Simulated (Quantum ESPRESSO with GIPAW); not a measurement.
# SiO₂: what parts the ¹⁷O shieldings of O(1) and O(2)

SiO₂, tetragonal, space group P4₂/mcm (No. 132). GIPAW with PBEsol, as programmed for Quantum ESPRESSO, gave the shielding tensors, after the atoms had been relaxed in the given cell. The method adds up four parts: the currents of the core electrons, of the valence electrons as smooth waves, and two corrections for what these waves miss close to the nucleus, one diamagnetic and one paramagnetic.

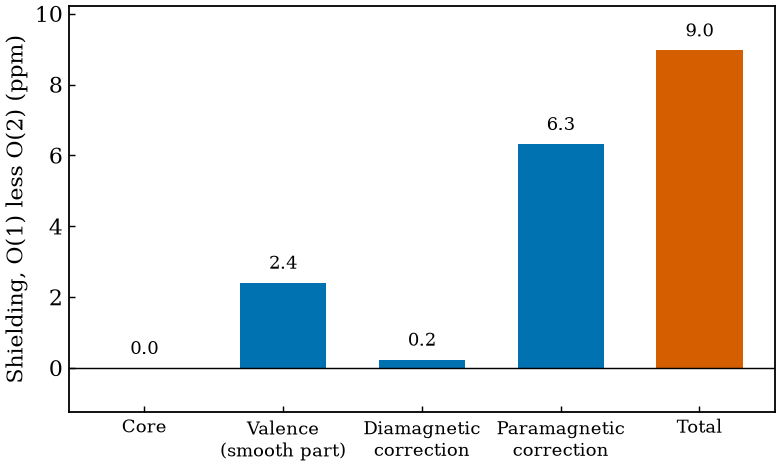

```
site                       neighbours   core  valence  diamagnetic corr. paramagnetic corr. shielding (ppm)
O(2)  the bridge Si–O–Si (angle 134°)  270.5     50.8               18.4              −163.8            175.9
O(3)  the bridge Si–O–Si (angle 118°)  270.5     52.7               18.1              −159.5            181.8
O(1)  the bridge Si–O–Si (angle 180°)  270.5     53.3               18.6              −157.5            184.9
```

O(1) is shielded by 9.0 ppm more than O(2). Most of this, 6.3 ppm, comes from the paramagnetic correction. The core part is that of the free atom and so the same on both. The paramagnetic part depends on how easily the field mixes filled with empty states around the atom, which is where neighbours and bonds tell. SiO₂ normally takes another structure (P3₁21).

Unless a measurement is named, the values are calculated.

Wall times in the study that this comes from, which may hold more runs than are used here (PBEsol, SiO2, 24 atoms, k-mesh 3×3×3, cutoff 55 Ry), all on 4 MPI ranks of Arm Neoverse V2, shared host:

| program | run | wall time |
| --- | --- | --- |
| Quantum ESPRESSO | SCF | 5.8 min |
| Quantum ESPRESSO's gipaw.x | NMR shieldings | 29 min |

Each time is that of one step. Some steps read the files of earlier runs, which need not all be listed here.

[This study's Quantum ESPRESSO runs used a patched development version (8.0dev).]
